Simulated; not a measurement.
## SiO2: geometry relaxation (part 1 of 2)

SiO2 (P4₂/mnm, 6 atoms in the cell), computed with DFT, PBE, plane-wave PAW, default files, scalar-relativistic, frozen cores, no spin polarisation.

Its volume is 1.06 times that of the source entry. It belongs to a series of runs on one base structure; here: volume scaled by 1.06, ions relaxed. Figures and captions count atoms from 1; the log counts them from 0 in places.

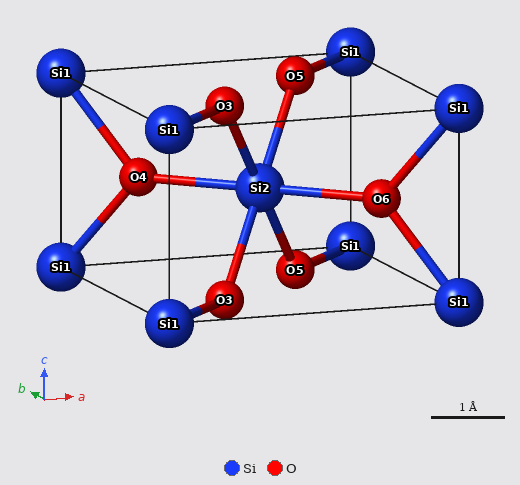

The input geometry (ball-and-stick view of the cell of the calculation, seen slightly off an axis; atoms are numbered from 1 in the order of the input). Near neighbours in the crystal (not all of them lie inside the picture): Si has 6 O at 1.79 to 1.83 Å; O has 3 Si at 1.79 to 1.83 Å.

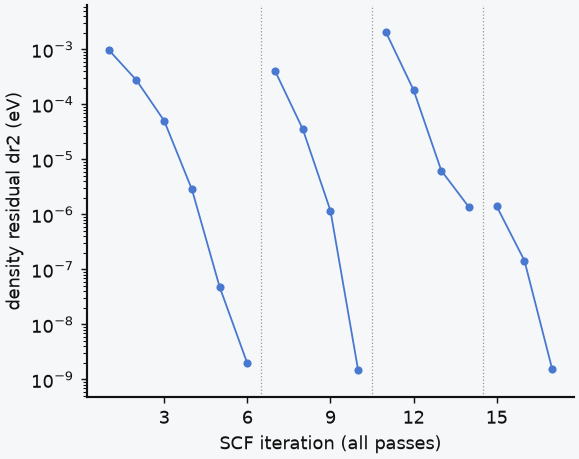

Convergence of the self-consistent field: density residual dr2 against the SCF iteration. The dotted lines part the SCF passes of the relaxation: geometry steps, rejected trials and re-solves on a re-selected basis. The passes take 6, 4, 4 and 3 iterations.

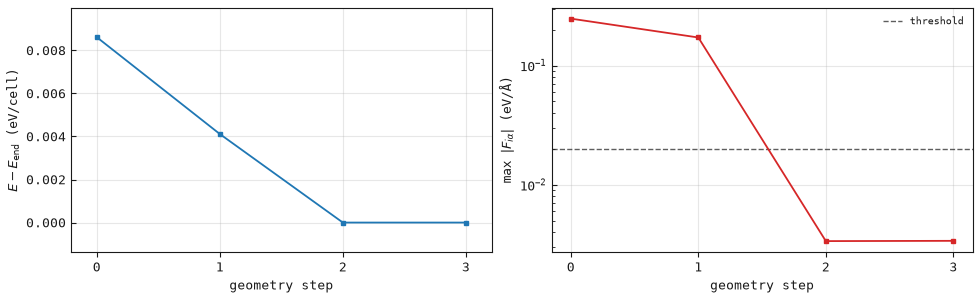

Progress of the relaxation, step by step (the first geometry is step 0 here and step 1 in the log). The largest moves, 0.012 Å, are those of O3, O4, O5 and O6. Si stays in place. The lattice vectors keep their values. Among the contacts that change: Si1–O3 1.834 → 1.846 Å, Si1–O4 1.793 → 1.785 Å. The space group stays P4_2/mnm (No. 136). Over 3 geometry steps the energy falls by 8.6 meV per cell of the calculation. Largest force component: 0.25 eV/Å at the start, 0.0034 eV/Å at the end. (Atoms are counted from 1 in the order of the input.)

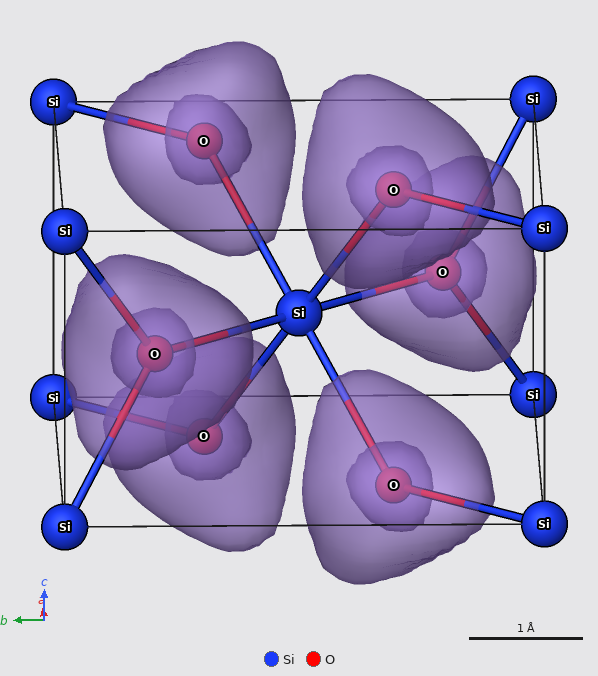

Isosurface of the ELF at 0.7 (purple), seen at an oblique angle. Only the valence region is drawn (cores and ρ < 0.01 e/Å³ removed). Sticks mark near contacts. The outline is the cell set on symmetry axes. Profiles from the grid: Si–O (1.78 Å): the ELF peaks at about 0.85 between the atoms, which marks a shared but strongly polarised pair. The fields are those of the smooth PAW valence density.

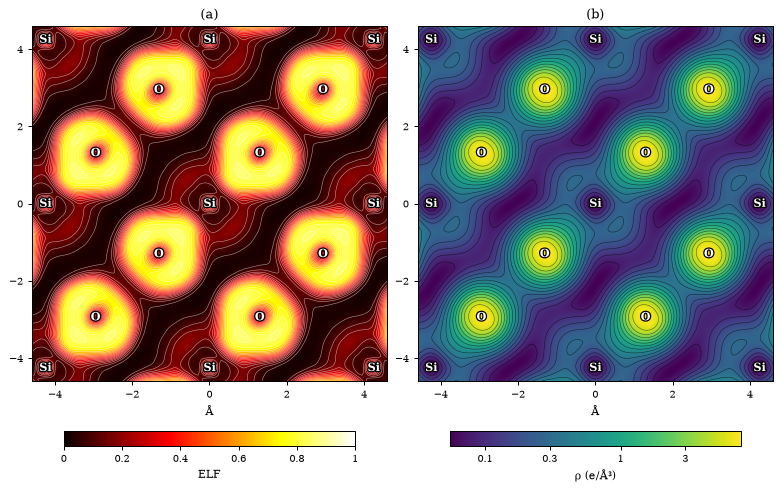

(a) ELF; (b) valence electron density on the (001) plane of the conventional cell. The plane passes through Si and O nuclei. Away from the nuclei the density in this plane falls to 0.05 e/Å³ at its lowest.

The input that produced these results follows, with the program's output.

**Input**
```yaml
crystal:
  lattice:
    - [4.2484207472, 0.0, 0.0]
    - [0.0, 4.2484207472, 0.0]
    - [0.0, 0.0, 2.7167583653]
  atoms:
    - { symbol: Si, position: [0.0, 0.0, 0.0] }
    - { symbol: Si, position: [0.5, 0.5, 0.5] }
    - { symbol: O, position: [0.3052552527, 0.3052552527, 0.0] }
    - { symbol: O, position: [0.1947447473, 0.8052552527, 0.5] }
    - { symbol: O, position: [0.6947447473, 0.6947447473, 0.0] }
    - { symbol: O, position: [0.8052552527, 0.1947447473, 0.5] }
kpoints:
  mp_grid: { grid: [7, 7, 11] }
scf:
  occupations: { method: fermi_dirac, width: 0.02 }
hamiltonian:
  xc: pbe
  pseudopotentials: { kind: paw, frozen_core: stored }
output:
  forces: true
  stress: true
  populations: true
  efg: { quadrupole_moments_barn: { O: -0.02558 } }
  write_density: true
  write_potential: true
  elf: true
  volumetric_format: npy
relax:
  f_tol: 0.02
  max_steps: 60
```

Command:
```bash
dft run input.yaml --threads 1 --pin off --max-ram 3072MiB --backend cpu --events-out ev --progress --plain --runs-dir out
```

**What the program printed**
```
Warning: output.stress: scf.convergence.dr2_threshold = 1e-7 eV (the SCF's general default) is looser than the 6e-10 eV advised for a printed stress (1e-10 eV for each atom of the cell: 6). What an SCF threshold leaves in a stress goes as its square root, and in the free energy as the threshold itself, and one threshold admits the most on a small cell: of the crystals measured, under no hybrid functional and no lock of the moments, on runs that ended without the residual-converged pass, on stresses that held no estimate of that error, the worst erred by over 100 MPa in a component at 1e-7 eV an atom and by under 5 at 1e-10. Every solve of this run answers to scf.convergence.dr2_threshold, and the tensor of one is reported: a single SCF on the reported geometry and on this run's grids (its basis.xc_grid and basis.ecutrho_ratio typed), with scf.convergence.dr2_threshold at 6e-10 eV or tighter, prints it and tightens no other solve. Else set scf.convergence.dr2_threshold to 6e-10 eV or tighter. The threshold is an SCF's pass mark: one that does not reach it within its budget of iterations ends unconverged, or closes short of it on a stop that the run arms, and scf.convergence.dr2_threshold's page says what that costs each kind of run
Engine: dft, x86_64-unknown-linux-gnu
Pseudopotentials: kind: paw
Pseudopotential: Si, paw, valence charge 4, recommended cutoff 420 eV (normal), Si.paw
Pseudopotential: O, paw, valence charge 6, recommended cutoff 420 eV (normal), O.paw
Functional definition: PBE
  parameter kappa = 0.804
  parameter beta = 0.06672455060314922
  exchange = pbe_x(kappa = kappa, mu = beta*pi^2/3)
  correlation = pbe_c(beta = beta)
Crystal: 6 atoms, lattice volume = 49.035 Å³
Basis set: ecut = 420 eV, 961 PW (Γ), exchange–correlation on 60×60×40 points (8 copies of the dense FFT grid, shifted against one another)
Bands: 22, of which v1, the nominal top of the filled ones, is band 16 counted from 1 (15 counted from 0)
Symmetry: 16 space group operations
Space group: P42/mnm (ITA 136), of the structure as read, at distance tolerance 3.7e-5 Å
k-points: 60 of 539
Non-local potential: Si, projectors of the file, l = 0: 2, l = 1: 2, l = 2: 2
Non-local potential: O, projectors of the file, l = 0: 2, l = 1: 2, l = 2: 1
PAW form: soft (Blöchl's): semilocal exchange-correlation on the pseudo side does not see the compensation charge
PAW one-centre angular grid: Si, 110 points (default); XC on 64 Gauss nodes
PAW one-centre angular grid: O, 110 points (default); XC on 64 Gauss nodes
Initial density: superposition of atomic densities (neutral atoms: chi_scale 0, normalization atom), corrected by the library's trained network
Initial wavefunctions: pseudopotential atomic-orbital guess
Functional: x = pbe(κ = 0.804, μ = 0.2195149727645171), c = pbe(β = 0.06672455060314922)
SCF iter   1: F=—  HF=-3546.995182 eV  |F-HF|=—  |Δ(HF+E_count)|=         —  Δρ=2.59e-3  dr2=9.73e-4  ethr=1.77e-3  ⟨swp⟩=6.2  Hψ=7220  notcnv=0
preconditioner: auto → none  [insulator: Δε(μ)=4.676 eV  Ē_g=18.059 eV  σ=0.020 eV  W_gap=1.00  n_scr=10 (ndim 8)  ℏωp=30.0 eV  f_vac=0.000  D(μ)=0.00/eV (n_scr^D=0)  ε∞_Penn≈3.8]
SCF iter   2: F=—  HF=-3546.996092 eV  |F-HF|=—  |Δ(HF+E_count)|=   9.10e-4  Δρ=1.36e-3  dr2=2.74e-4  ethr=3.04e-6  ⟨swp⟩=2.0  Hψ=2850  notcnv=0  defer=38
SCF iter   3: F=—  HF=-3546.996228 eV  |F-HF|=—  |Δ(HF+E_count)|=   1.36e-4  Δρ=5.56e-4  dr2=5.02e-5  ethr=8.56e-7  ⟨swp⟩=2.0  Hψ=1943  notcnv=0  defer=38
iter 4 did not close the SCF: its close was put off for the readings that it lacked (scf_convergence_deferred on its scf_iter line)
SCF iter   4: F=-3546.996264 eV  HF=-3546.996266 eV  |F-HF|=1.67e-6  |Δ(HF+E_count)|=   3.83e-5  Δρ=9.35e-5  dr2=2.85e-6  ethr=1.57e-7  ⟨swp⟩=2.7  Hψ=2441  notcnv=0  defer=38
iter 5 did not close the SCF: its close was put off for the readings that it lacked (scf_convergence_deferred on its scf_iter line)
SCF iter   5: F=-3546.996265 eV  HF=-3546.996265 eV  |F-HF|=4.28e-8  |Δ(HF+E_count)|=   6.30e-7  Δρ=1.65e-5  dr2=4.82e-8  ethr=8.90e-9  ⟨swp⟩=2.1  Hψ=1969  notcnv=0  defer=38
SCF iter   6: F=-3546.996265 eV  HF=-3546.996265 eV  |F-HF|=9.99e-10  |Δ(HF+E_count)|=   5.31e-8  Δρ=3.17e-6  dr2=1.96e-9  ethr=1.50e-10  ⟨swp⟩=5.9  Hψ=7808  notcnv=0
SCF 1 converged in 6 iterations: F = -3546.996265 eV  dr2 = 1.96e-9
  greatest PAW one-centre occupation: 0.859 electrons in one spin orbital (limit 2), on the O atom at site 4 (counted from 0), in its partial waves of l = 0
relax step   1: F+E_penalty+E_count = -3546.99626536 eV  Δ(F+E_penalty+E_count) = +0.000e0 eV  max|allowed force component| = 2.473e-1 eV/Å  Δτ_max = 0.0000 Å  (6 SCF iters, dr2 threshold 1.00e-5 eV, accepted)
Initial density: handed on by an earlier stage of this run
Initial wavefunctions: those handed on with the density
iter 1 solved again at ethr=1.24e-6 eV; its pass at ethr=3.10e-3 eV (dr2=3.97e-4 eV) is discarded
SCF iter   1: F=—  HF=-3547.000972 eV  |F-HF|=—  |Δ(HF+E_count)|=         —  Δρ=1.14e-3  dr2=4.06e-4  ethr=1.24e-6  ⟨swp⟩=2.0  Hψ=4423  notcnv=0  defer=101
preconditioner: auto → none  [insulator: Δε(μ)=4.701 eV  Ē_g=18.064 eV  σ=0.020 eV  W_gap=1.00  n_scr=10 (ndim 8)  ℏωp=30.0 eV  f_vac=0.000  D(μ)=0.00/eV (n_scr^D=0)  ε∞_Penn≈3.8]
SCF iter   2: F=—  HF=-3547.000770 eV  |F-HF|=—  |Δ(HF+E_count)|=   2.02e-4  Δρ=4.45e-4  dr2=3.56e-5  ethr=1.24e-6  ⟨swp⟩=2.8  Hψ=2235  notcnv=0  defer=101
SCF iter   3: F=—  HF=-3547.000764 eV  |F-HF|=—  |Δ(HF+E_count)|=   5.82e-6  Δρ=1.08e-4  dr2=1.17e-6  ethr=1.19e-8  ⟨swp⟩=10.0  Hψ=10398  notcnv=0
SCF iter   4: F=-3547.000765 eV  HF=-3547.000765 eV  |F-HF|=1.77e-11  |Δ(HF+E_count)|=   2.63e-7  Δρ=3.05e-6  dr2=1.47e-9  ethr=3.65e-9  ⟨swp⟩=8.0  Hψ=7801  notcnv=0
SCF 2 converged in 4 iterations: F = -3547.000765 eV  dr2 = 1.47e-9
  greatest PAW one-centre occupation: 0.859 electrons in one spin orbital (limit 2), on the O atom at site 5 (counted from 0), in its partial waves of l = 0
relax step   2: F+E_penalty+E_count = -3547.00076452 eV  Δ(F+E_penalty+E_count) = -4.499e-3 eV  max|allowed force component| = 1.718e-1 eV/Å  Δτ_max = 0.0038 Å  (4 SCF iters, dr2 threshold 3.82e-6 eV, accepted)
SCF iter   1: F=—  HF=-3547.005677 eV  |F-HF|=—  |Δ(HF+E_count)|=         —  Δρ=2.59e-3  dr2=2.06e-3  ethr=6.51e-5  ⟨swp⟩=3.1  Hψ=3598  notcnv=0  defer=100
preconditioner: auto → none  [insulator: Δε(μ)=4.753 eV  Ē_g=18.077 eV  σ=0.020 eV  W_gap=1.00  n_scr=10 (ndim 8)  ℏωp=30.0 eV  f_vac=0.000  D(μ)=0.00/eV (n_scr^D=0)  ε∞_Penn≈3.8]
SCF iter   2: F=—  HF=-3547.004919 eV  |F-HF|=—  |Δ(HF+E_count)|=   7.58e-4  Δρ=1.00e-3  dr2=1.82e-4  ethr=6.43e-6  ⟨swp⟩=2.0  Hψ=2555  notcnv=0  defer=100
SCF iter   3: F=—  HF=-3547.004879 eV  |F-HF|=—  |Δ(HF+E_count)|=   3.95e-5  Δρ=2.44e-4  dr2=6.26e-6  ethr=5.70e-7  ⟨swp⟩=2.7  Hψ=2236  notcnv=0  defer=100
SCF iter   4: F=-3547.004880 eV  HF=-3547.004881 eV  |F-HF|=1.15e-6  |Δ(HF+E_count)|=   1.67e-6  Δρ=6.41e-5  dr2=1.35e-6  ethr=5.76e-9  ⟨swp⟩=9.2  Hψ=8959  notcnv=0
SCF 3 converged in 4 iterations: F = -3547.004880 eV  dr2 = 1.35e-6
relax step   3: F+E_penalty+E_count = -3547.00487970 eV  Δ(F+E_penalty+E_count) = -4.115e-3 eV  max|allowed force component| = 3.374e-3 eV/Å  Δτ_max = 0.0086 Å  (4 SCF iters, dr2 threshold 1.84e-6 eV, accepted)
iter 1 solved again at ethr=4.37e-9 eV; its pass at ethr=3.10e-3 eV (dr2=1.40e-6 eV) is discarded
```

Cost: the run behind this (6 atoms in its input) needed 48 s on one thread of Intel Xeon at 2.5 GHz (Skylake/Cascade Lake), with a peak memory of 0.38 GiB. The host was shared with other jobs. The program was a development build.
